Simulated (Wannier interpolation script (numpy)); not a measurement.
# The intrinsic spin Hall effect of Re

Re (space group Fm3̄m, No. 225), with a = 3.950 Å. The sum runs over 138 × 138 × 138 k-points of a Wannier model, built from a PBE run with spin–orbit coupling in Quantum ESPRESSO on 6 × 6 × 6 points, with Fermi occupations at 100 K. Here σ^z_xy means spin along z carried along x by a field along y, in units of (ħ/e) S/cm; papers that use ħ/2e print twice the number. In this cubic crystal one number holds for every such set of perpendicular axes, up to the sign.

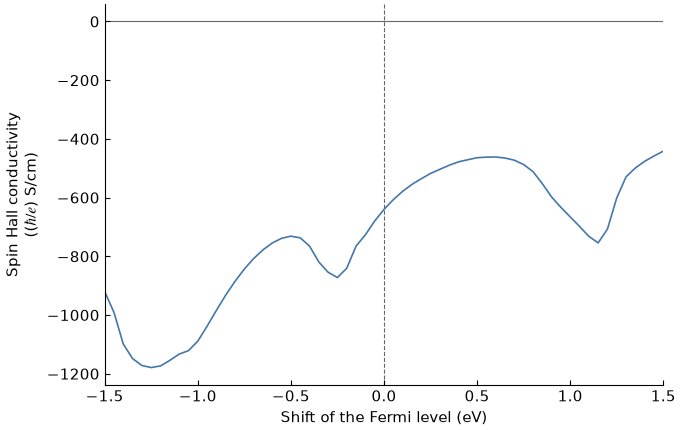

At the Fermi level the spin Hall conductivity is −640 (ħ/e) S/cm. Within 0.1 eV to either side it lies between −727 and −579 (ħ/e) S/cm. It keeps its sign over the range shown. The curve lies farthest from zero at −1.25 eV, with −1180 (ħ/e) S/cm. Other potentials or Wannier functions can move such values by a tenth or more. Small kinks in the curve can come from the finite mesh. Across the transition series the intrinsic value tends to be negative up to about half filling of the d shell and positive beyond. Re, with 7 valence electrons, lies close to the change of sign. The bands are held fixed while the Fermi level moves. Impurity scattering (skew scattering, side jump) isn't included. Re normally takes another structure (P6₃/mmc).

The underlying crystal structure is not the ambient form of Re, or its cell was measured under non-ambient conditions.

Values given without a source come from calculations.

Measured cost of this study's runs, whether or not they are used above (PBE, spin-orbit, Re, 1 atom, cutoff 829.9 eV), on shared hosts:

| program | run | k-mesh | hardware | wall time |
| --- | --- | --- | --- | --- |
| Quantum ESPRESSO's pw.x | SCF | 9×9×9 | 4 MPI ranks of Arm Neoverse V1 | 9 s |
| Quantum ESPRESSO's pw.x | states at fixed density | 6×6×6 | 4 MPI ranks of Arm Neoverse V1 | 62 s |
| Wannier interpolation script | sums over meshes up to 138×138×138 | 6×6×6 | 4 threads of Arm Neoverse V1 | 31 s |

Each time is that of one step. Some steps read the files of earlier runs, which need not all be listed here.
